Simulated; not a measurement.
# ε₂ of CdS: PBE, r²SCAN and LDA compared

Hawleyite (CdS) in the cubic space group F4̄3m; a = 5.833 Å. The same cell was run with PBE, r²SCAN and LDA on 8 × 8 × 8 k-points, from independent transitions between the bands. The plot shows ε₂.

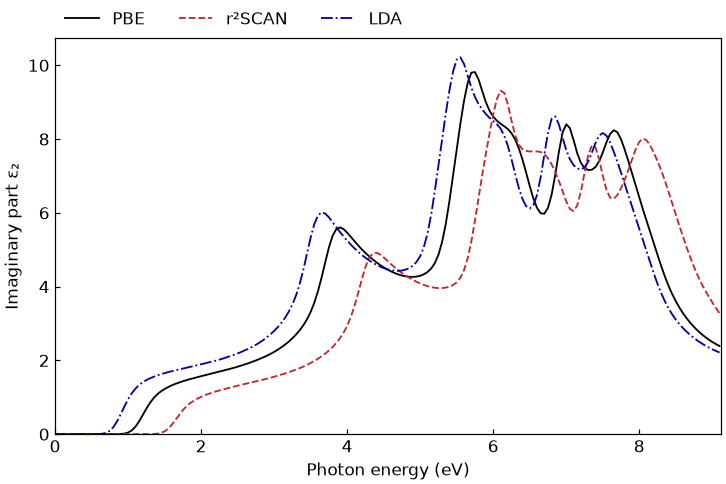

| functional | smallest vertical gap (eV) | ε∞ | one peak of ε₂ (eV) |
| --- | --- | --- | --- |
| PBE | 1.15 | 6.51 | 5.7 |
| r²SCAN | 1.60 | 5.67 | 6.1 |
| LDA | 0.86 | 7.20 | 5.5 |

r²SCAN opens the widest vertical gap, 1.60 eV, 0.74 eV more than LDA, and has the lowest ε∞. Small bumps can be left over from the k-mesh. Excitons are missing, so measured absorption is stronger near its onset. Local fields are left out. All of these functionals as a rule give too small a gap.

Unless a measurement is named, the values are calculated.

Wall times of the underlying runs (SCF and optical response, CdS, 2 atoms, k-mesh 7×7×7, dense mesh 8×8×8), all on 4 threads of Intel Xeon 6975P-C (Granite Rapids), shared host:

| level | cutoff | wall time |
| --- | --- | --- |
| PBE | 420 eV | 3.9 s |
| LDA | 420 eV | 4 s |
| r2SCAN | 500 eV | 5.8 s |
